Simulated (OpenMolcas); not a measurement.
**Multiconfigurational calculation for Co²⁺**

System: Co²⁺, among 6 point charges of −2 e at 1.72 Å, tetragonal octahedron (D4h), axial distortion 0.98, whose field is part of the energies.
Method: state-averaged CASSCF, active space 7 electrons in the shell 3d, basis ANO-RCC-VDZP, DKH2 scalar Hamiltonian, spin-orbit coupling by RASSI with atomic mean-field integrals (OpenMolcas).

## Output (extracts)
```
--- SEWARD ---
Basis set label: CO.ANO-RCC...5S4P2D1F.

      Electronic valence basis set:
      ------------------
      Associated Effective Charge  27.000000 au
      Associated Actual Charge     27.000000 au
      Nuclear Model: Point charge

      Shell  nPrim  nBasis  Cartesian Spherical Contaminant
         s      21       5        X
         p      15       4        X
         d      10       2                 X
         f       6       1                 X
                  Relativistic Douglas-Kroll-Hess integrals:
                    - DKH order of Hamiltonian: 2
                    - DKH order of Properties : 0
                  Atomic mean-field integrals
--- RASSCF ---
Wave function specifications:
      -----------------------------

      Number of closed shell electrons          18
      Number of electrons in active shells       7
      Max number of holes in RAS1 space          0
      Max nr of electrons in RAS3 space          0
      Number of inactive orbitals                9
      Number of active orbitals                  5
      Number of secondary orbitals              20
      Spin quantum number                      1.5
      State symmetry                             1
Orbital specifications:
      -----------------------

      Symmetry species                           1   2
                                                ag  au
      Frozen orbitals                            0   0
      Inactive orbitals                          3   6
      Active orbitals                            5   0
      RAS1 orbitals                              0   0
      RAS2 orbitals                              5   0
      RAS3 orbitals                              0   0
      Secondary orbitals                         7  13
      Deleted orbitals                           0   0
      Number of basis functions                 15  19
      Number of CSFs                            10
      Number of root(s) required                10
      Iter CI   SX   CI       RASSCF       Energy    max ROT     max BLB   max BLB  Level Ln srch  Step   QN
          iter iter root      energy       change     param      element    value   shift minimum  type update
 Nr of preliminary CI iterations:   1
      Total energies have been shifted. Add                -1000.00 au
        1   1    6    0  -398.39817283    0.00E+00  -1.06E-01*   6  13 1  2.64E-01*  0.00   0.00    SX    NO
        2   1    6    0  -398.41704792   -1.89E-02*  8.15E-02    4  10 2  2.09E-01*  0.00   0.00    SX    NO
        3   1    6    0  -398.41665671    3.91E-04* -7.13E-02    6  12 2 -1.98E-01*  0.00   0.00    SX    NO
        4   1    6    0  -398.42124532   -4.59E-03*  7.21E-02    4  10 2  1.92E-01*  0.00   0.00    SX    NO
        5   1    6    0  -398.41973111    1.51E-03* -2.29E-02    6  12 2 -1.90E-01*  0.00   0.50    LS   YES
        6   1    6    0  -398.44747142   -2.77E-02* -2.41E-02    6  12 2 -6.77E-02*  0.00   1.58    SX   YES
        7   1    6    0  -398.44900786   -1.54E-03*  2.03E-02    4  10 2  5.74E-02*  0.00   0.55    SX   YES
        8   1    6    0  -398.44969182   -6.84E-04* -1.76E-02    4  10 2 -4.86E-02*  0.00   0.54    SX   YES
        9   1    6    0  -398.45020284   -5.11E-04*  1.57E-02    4  10 2  4.30E-02*  0.00   0.53    SX   YES
       10   1    6    0  -398.45048114   -2.78E-04* -1.42E-02    4  10 2 -3.87E-02*  0.00   0.52    SX   YES
        ...
       64   1    5    0  -398.45166173    9.48E-09  -3.56E-03    4  10 2 -1.32E-02*  0.00   0.50    SX   YES
       65   1    5    0  -398.45178996   -1.28E-04*  1.03E-03    5  11 2  5.36E-03*  0.00   0.71    QN   YES
       66   1    3    0  -398.45181517   -2.52E-05* -8.88E-07    4  10 2  1.12E-05   0.00   1.00    QN   YES
       67   1    2    0  -398.45181517   -4.05E-11  -1.34E-07    4  10 2  1.28E-06   0.00   1.14    QN   YES
      Convergence after 67 iterations
       68   1    2    0  -398.45181517   -1.82E-12  -1.34E-07    5  12 1  7.06E-08   0.00   1.14    QN   YES
      Natural orbitals and occupation numbers for root  1
      sym 1:   1.974458   1.025542   1.025542   1.974458   1.000000
      Natural orbitals and occupation numbers for root  2
      sym 1:   1.974458   1.974458   1.000000   1.025542   1.025542
      Natural orbitals and occupation numbers for root  3
      sym 1:   1.095542   1.904458   1.000000   1.904458   1.095542
::    RASSCF root number  1 Total energy:  -1398.50887643
::    RASSCF root number  2 Total energy:  -1398.50887643
::    RASSCF root number  3 Total energy:  -1398.50667393
::    RASSCF root number  4 Total energy:  -1398.46822554
::    RASSCF root number  5 Total energy:  -1398.46822554
::    RASSCF root number  6 Total energy:  -1398.46676264
::    RASSCF root number  7 Total energy:  -1398.41884218
::    RASSCF root number  8 Total energy:  -1398.39527839
::    RASSCF root number  9 Total energy:  -1398.38819531
::    RASSCF root number 10 Total energy:  -1398.38819531
--- RASSCF ---
Wave function specifications:
      -----------------------------

      Number of closed shell electrons          18
      Number of electrons in active shells       7
      Max number of holes in RAS1 space          0
      Max nr of electrons in RAS3 space          0
      Number of inactive orbitals                9
      Number of active orbitals                  5
      Number of secondary orbitals              20
      Spin quantum number                      0.5
      State symmetry                             1
Orbital specifications:
      -----------------------

      Symmetry species                           1   2
                                                ag  au
      Frozen orbitals                            0   0
      Inactive orbitals                          3   6
      Active orbitals                            5   0
      RAS1 orbitals                              0   0
      RAS2 orbitals                              5   0
      RAS3 orbitals                              0   0
      Secondary orbitals                         7  13
      Deleted orbitals                           0   0
      Number of basis functions                 15  19
      Number of CSFs                            40
      Number of root(s) required                40
      Iter CI   SX   CI       RASSCF       Energy    max ROT     max BLB   max BLB  Level Ln srch  Step   QN
          iter iter root      energy       change     param      element    value   shift minimum  type update
 Nr of preliminary CI iterations:   1
      Total energies have been shifted. Add                -1000.00 au
        1   1    4    0  -398.33151182    0.00E+00   7.25E-03    5  12 1 -1.45E-02*  0.00   0.00    SX    NO
        2   1    6    0  -398.33162769   -1.16E-04* -6.46E-03    5  11 2 -1.92E-02*  0.00   0.00    SX    NO
        3   1    6    0  -398.33160876    1.89E-05*  6.92E-03    5  11 2  1.72E-02*  0.00   0.00    SX    NO
        4   1    6    0  -398.33157953    2.92E-05*  7.23E-03    4  10 2 -1.85E-02*  0.00   0.00    SX    NO
        5   1    6    0  -398.33155248    2.71E-05*  5.19E-03    4  10 2  1.93E-02*  0.00   0.49    SX   YES
        6   1    5    0  -398.33182813   -2.76E-04* -1.48E-03    4  10 2 -7.74E-03*  0.00   0.71    QN   YES
        7   1    4    0  -398.33188182   -5.37E-05*  1.84E-05    6  12 2 -7.35E-05   0.00   1.01    QN   YES
        8   1    3    0  -398.33188183   -6.95E-09  -2.40E-07    5  11 2  2.24E-06   0.00   1.00    QN   YES
      Convergence after  8 iterations
        9   1    3    0  -398.33188183    0.00E+00  -2.40E-07    5  11 2  3.52E-07   0.00   1.00    QN   YES
      Natural orbitals and occupation numbers for root  1
      sym 1:   0.137400   1.959254   1.010904   1.933187   1.959254
      Natural orbitals and occupation numbers for root  2
      sym 1:   1.931733   1.969649   1.012086   1.931733   0.154798
      Natural orbitals and occupation numbers for root  3
      sym 1:   0.985802   1.902267   1.087866   1.946934   1.077131
::    RASSCF root number  1 Total energy:  -1398.44604132
::    RASSCF root number  2 Total energy:  -1398.44153287
::    RASSCF root number  3 Total energy:  -1398.41677764
::    RASSCF root number  4 Total energy:  -1398.41677764
::    RASSCF root number  5 Total energy:  -1398.41379527
::    RASSCF root number  6 Total energy:  -1398.41247684
::    RASSCF root number  7 Total energy:  -1398.40979474
::    RASSCF root number  8 Total energy:  -1398.40979474
::    RASSCF root number  9 Total energy:  -1398.38732869
::    RASSCF root number 10 Total energy:  -1398.38599123
::    RASSCF root number 11 Total energy:  -1398.38599123
::    RASSCF root number 12 Total energy:  -1398.38423391
::    RASSCF root number 13 Total energy:  -1398.36724233
::    RASSCF root number 14 Total energy:  -1398.36724233
::    RASSCF root number 15 Total energy:  -1398.36683551
::    RASSCF root number 16 Total energy:  -1398.36510570
::    RASSCF root number 17 Total energy:  -1398.36480198
::    RASSCF root number 18 Total energy:  -1398.36480198
::    RASSCF root number 19 Total energy:  -1398.35704346
::    RASSCF root number 20 Total energy:  -1398.35486011
::    RASSCF root number 21 Total energy:  -1398.33910765
::    RASSCF root number 22 Total energy:  -1398.33672348
::    RASSCF root number 23 Total energy:  -1398.33672348
::    RASSCF root number 24 Total energy:  -1398.33230726
::    RASSCF root number 25 Total energy:  -1398.32970303
::    RASSCF root number 26 Total energy:  -1398.32970303
::    RASSCF root number 27 Total energy:  -1398.32944725
::    RASSCF root number 28 Total energy:  -1398.32903565
::    RASSCF root number 29 Total energy:  -1398.28635697
::    RASSCF root number 30 Total energy:  -1398.28635697
--- RASSI ---
SPIN-FREE ENERGIES:
  (Shifted by EMIN (a.u.) =      -1398.5088764274)

 SF State       Relative EMIN(au)   Rel lowest level(eV)    D:o, cm**(-1)      L_eff

     1             0.0000000000        0.0000000000              0.0000         2.9
     2             0.0000000000        0.0000000000              0.0000         2.9
     3             0.0022024953        0.0599329515            483.3919         3.0
     4             0.0406508835        1.1061668922           8921.8377         3.0
     5             0.0406508835        1.1061668922           8921.8377         3.0
     6             0.0421137907        1.1459746257           9242.9087         3.0
    11             0.0628351034        1.7098302682          13790.7112         4.0
    12             0.0673435609        1.8325116470          14780.2032         4.0
     7             0.0900342473        2.4499566778          19760.2332         3.0
    13             0.0920987868        2.5061356615          20213.3473         4.4
    14             0.0920987868        2.5061356615          20213.3473         4.4
    15             0.0950811578        2.5872901083          20867.9020         4.3
    16             0.0963995866        2.6231663842          21157.2637         3.8
    17             0.0990816883        2.6961500896          21745.9170         3.8
    18             0.0990816883        2.6961500896          21745.9170         3.8
     8             0.1135980407        3.0911601623          24931.8881         1.1
     9             0.1206811177        3.2839005058          26486.4438         1.1
    10             0.1206811177        3.2839005058          26486.4438         1.1
    19             0.1215477371        3.3074824204          26676.6448         4.0
    20             0.1228851946        3.3438764930          26970.1828         2.7
    21             0.1228851946        3.3438764930          26970.1828         2.7
    22             0.1246425190        3.3916957258          27355.8709         2.9
    23             0.1416340948        3.8540600599          31085.0908         4.4
    24             0.1416340948        3.8540600599          31085.0908         4.4
    25             0.1420409127        3.8651301380          31174.3770         4.4
    26             0.1437707313        3.9122009007          31554.0283         4.6
    27             0.1440744460        3.9204653990          31620.6859         4.6
    28             0.1440744460        3.9204653990          31620.6859         4.6
    29             0.1518329716        4.1315856347          33323.4855         3.9
    30             0.1540163158        4.1909974586          33802.6741         4.0
    31             0.1697687805        4.6196438593          37259.9405         3.1
    32             0.1721529488        4.6845203835          37783.2050         3.2
    33             0.1721529488        4.6845203835          37783.2050         3.2
    34             0.1765691633        4.8046917019          38752.4520         4.2
    35             0.1791733937        4.8755564221          39324.0145         4.3
    36             0.1791733937        4.8755564221          39324.0145         4.3
    37             0.1794291821        4.8825167772          39380.1536         3.5
    38             0.1798407746        4.8937167808          39470.4877         3.6
    39             0.2225194597        6.0550629651          48837.3764         3.0
    40             0.2225194597        6.0550629651          48837.3764         3.0
Eigenvalues of complex Hamiltonian:
   -----------------------------------
  (Shifted by EMIN (a.u.) =      -1398.5088764274)

 SO State       Relative EMIN(au)   Rel lowest level(eV)    D:o, cm**(-1)     J-value

     1            -0.0025601616        0.0000000000              0.0000         2.9
     2            -0.0025601616        0.0000000000              0.0000         2.9
     3            -0.0012489116        0.0356809302            287.7861         2.8
     4            -0.0012489116        0.0356809302            287.7861         2.8
     5            -0.0004741973        0.0567619804            457.8162         3.3
     6            -0.0004741973        0.0567619804            457.8162         3.3
     7             0.0013820430        0.1072728525            865.2139         2.4
     8             0.0013820430        0.1072728525            865.2139         2.4
     9             0.0027291758        0.1439302038           1160.8754         2.8
    10             0.0027291758        0.1439302038           1160.8754         2.8
    11             0.0028444849        0.1470679253           1186.1828         2.6
    12             0.0028444849        0.1470679253           1186.1828         2.6
    13             0.0401758417        1.1629058919           9379.4686         2.8
    14             0.0401758417        1.1629058919           9379.4686         2.8
    15             0.0403674706        1.1681203815           9421.5263         2.8
    16             0.0403674706        1.1681203815           9421.5263         2.8
    17             0.0404970379        1.1716460861           9449.9630         3.0
    18             0.0404970379        1.1716460861           9449.9630         3.0
    19             0.0408684817        1.1817535881           9531.4855         2.7
    20             0.0408684817        1.1817535881           9531.4855         2.7
    21             0.0419501239        1.2111865725           9768.8785         2.5
    22             0.0419501239        1.2111865725           9768.8785         2.5
    23             0.0424701380        1.2253368744           9883.0084         2.6
    24             0.0424701380        1.2253368744           9883.0084         2.6
    25             0.0627169720        1.7762812968          14326.6748         3.6
    26             0.0627169720        1.7762812968          14326.6748         3.6
    27             0.0672090714        1.8985175464          15312.5767         2.9
    28             0.0672090714        1.8985175464          15312.5767         2.9
    29             0.0898897797        2.5156910616          20290.4168         2.8
    30             0.0898897797        2.5156910616          20290.4168         2.8
    31             0.0899133965        2.5163337068          20295.6001         2.6
    32             0.0899133965        2.5163337068          20295.6001         2.6
    33             0.0912615020        2.5530175260          20591.4750         4.1
    34             0.0912615020        2.5530175260          20591.4750         4.1
    35             0.0921028751        2.5759124544          20776.1351         3.8
    36             0.0921028751        2.5759124544          20776.1351         3.8
    37             0.0951634748        2.6591956151          21447.8591         2.8
    38             0.0951634748        2.6591956151          21447.8591         2.8
    39             0.0966506702        2.6996642633          21774.2607         3.4
    40             0.0966506702        2.6996642633          21774.2607         3.4
    41             0.0989625394        2.7625734314          22281.6574         2.9
Weights of the five most important spin-orbit-free states for each spin-orbit state.

 SO State  Total energy (au)           Spin-free states, spin, and weights
 -------------------------------------------------------------------------------------------------------
    1        -0.002560       1 1.5  0.4355    2 1.5  0.4355    3 1.5  0.1264    4 1.5  0.0006    5 1.5  0.0006
    2        -0.002560       1 1.5  0.4355    2 1.5  0.4355    3 1.5  0.1264    5 1.5  0.0006    4 1.5  0.0006
    3        -0.001249       2 1.5  0.4630    1 1.5  0.4630    3 1.5  0.0703    6 1.5  0.0015    4 1.5  0.0007
    4        -0.001249       1 1.5  0.4630    2 1.5  0.4630    3 1.5  0.0703    6 1.5  0.0015    5 1.5  0.0007
    5        -0.000474       1 1.5  0.3765    2 1.5  0.3765    3 1.5  0.2414    6 1.5  0.0025    4 1.5  0.0009
    6        -0.000474       2 1.5  0.3765    1 1.5  0.3765    3 1.5  0.2414    6 1.5  0.0025    4 1.5  0.0009
    7         0.001382       2 1.5  0.4917    1 1.5  0.4917    3 1.5  0.0088    6 1.5  0.0020   11 0.5  0.0018
    8         0.001382       1 1.5  0.4917    2 1.5  0.4917    3 1.5  0.0088    6 1.5  0.0020   11 0.5  0.0018
    9         0.002729       3 1.5  0.7949    2 1.5  0.0975    1 1.5  0.0975    5 1.5  0.0037    4 1.5  0.0037
   10         0.002729       3 1.5  0.7949    2 1.5  0.0975    1 1.5  0.0975    4 1.5  0.0037    5 1.5  0.0037
   11         0.002844       3 1.5  0.7466    2 1.5  0.1256    1 1.5  0.1256    6 1.5  0.0006    4 1.5  0.0006
   12         0.002844       3 1.5  0.7466    1 1.5  0.1256    2 1.5  0.1256    6 1.5  0.0006    4 1.5  0.0006
```

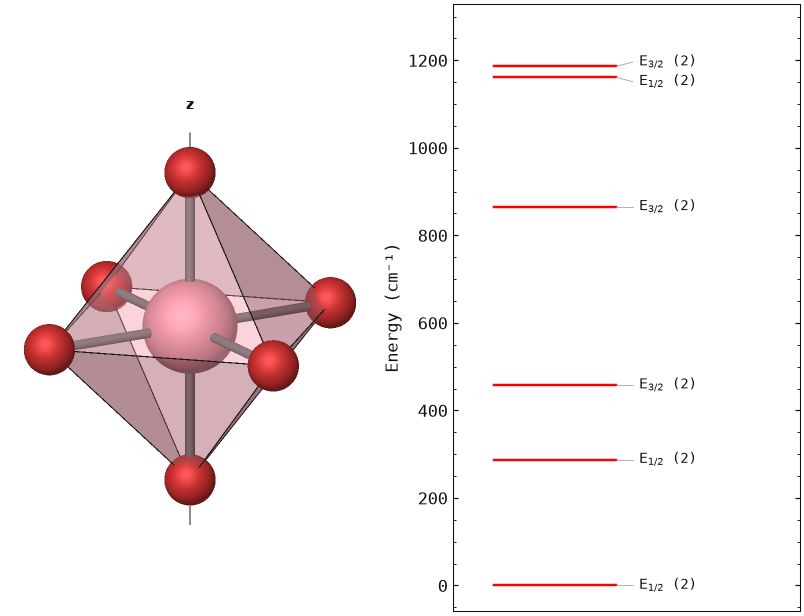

*Co²⁺ (3d⁷) among 6 point charges of −2 e at 1.72 Å, arranged as: tetragonal octahedron (D4h), axial distortion 0.98, with its levels. Labels give the representation in O, Td, D4 or D3 as the site allows (double group for half-integer spin) where it could be assigned and, in brackets, the degeneracy; spin-free states, where drawn, share the zero of the spin-orbit levels.*

The ground level is E₁/₂, a Kramers doublet, 100 % from states of spin multiplicity 4. Its principal g values are 2.98, 2.98 and 6.94, easy-axis. The next level lies at 288 cm⁻¹ (E₁/₂).

## Input file
```
&GATEWAY
Coord
1

Co 0.0 0.0 0.0
Basis=ANO-RCC-VDZP
Group=XYZ
NoMove
AngMom=0.0 0.0 0.0
AMFI
XField
3 Angstrom 0
1.720000 0.000000 0.000000 -2.000000
0.000000 1.720000 0.000000 -2.000000
0.000000 0.000000 1.685600 -2.000000
&SEWARD
&RASSCF
FileOrb=start.orb
Symmetry=1
Spin=4
nActEl=7 0 0
Inactive=3 6
Ras2=5 0
CIRoot=10 10 1
SDav=10
CIMx=300
Iter=120 100
PrWF=0.3
OrbListing=Nothing
MaxOrb=0
SupSym
1
10 4 5 6 7 8 11 12 13 14 15
0
>>> COPY $Project.JobIph JOB001
&RASSCF
FileOrb=start.orb
Symmetry=1
Spin=2
nActEl=7 0 0
Inactive=3 6
Ras2=5 0
CIRoot=40 40 1
SDav=40
CIMx=300
Iter=120 100
PrWF=0.3
OrbListing=Nothing
MaxOrb=0
SupSym
1
10 4 5 6 7 8 11 12 13 14 15
0
>>> COPY $Project.JobIph JOB002
&RASSI
NrOfJobIphs=2 10 40
1 2 3 4 5 6 7 8 9 10
1 2 3 4 5 6 7 8 9 10 11 12 13 14 15 16 17 18 19 20 21 22 23 24 25 26 27
28 29 30 31 32 33 34 35 36 37 38 39 40
IphNames
JOB001
JOB002
EJob
SpinOrbit
DIPRint=1.0
SOCoupling=1000.0
Subsets=2
Property=9
'ANGMOM' 1 'ANGMOM' 2 'ANGMOM' 3 'MLTPL  1' 1 'MLTPL  1' 2 'MLTPL  1' 3
'AMFI' 1 'AMFI' 2 'AMFI' 3
SOProperty=3
'ANGMOM' 1 'ANGMOM' 2 'ANGMOM' 3
```

The file start.orb holds starting orbitals from an earlier step. A driver script formed the levels outside the program, from RASSI's spin-orbit matrix and the active-space energies, averaged over the components of each term or state.

## Key numbers

- outcome: converged
- energy of the lowest spin-free term: −1398.50888 hartree
- energy of the lowest spin-orbit level: −1398.51144 hartree
- largest spread among components of a term: 0.0 cm⁻¹
- hardware: 1 CPU thread, shared host
- wall time: 27 s

## Notes

Without dynamic correlation the splittings between terms come out too large, often by 20 to 50 %. Limits: point charges lack covalency, field too small at true ligand charges; small active space favours high spin, ground spin may be wrong.
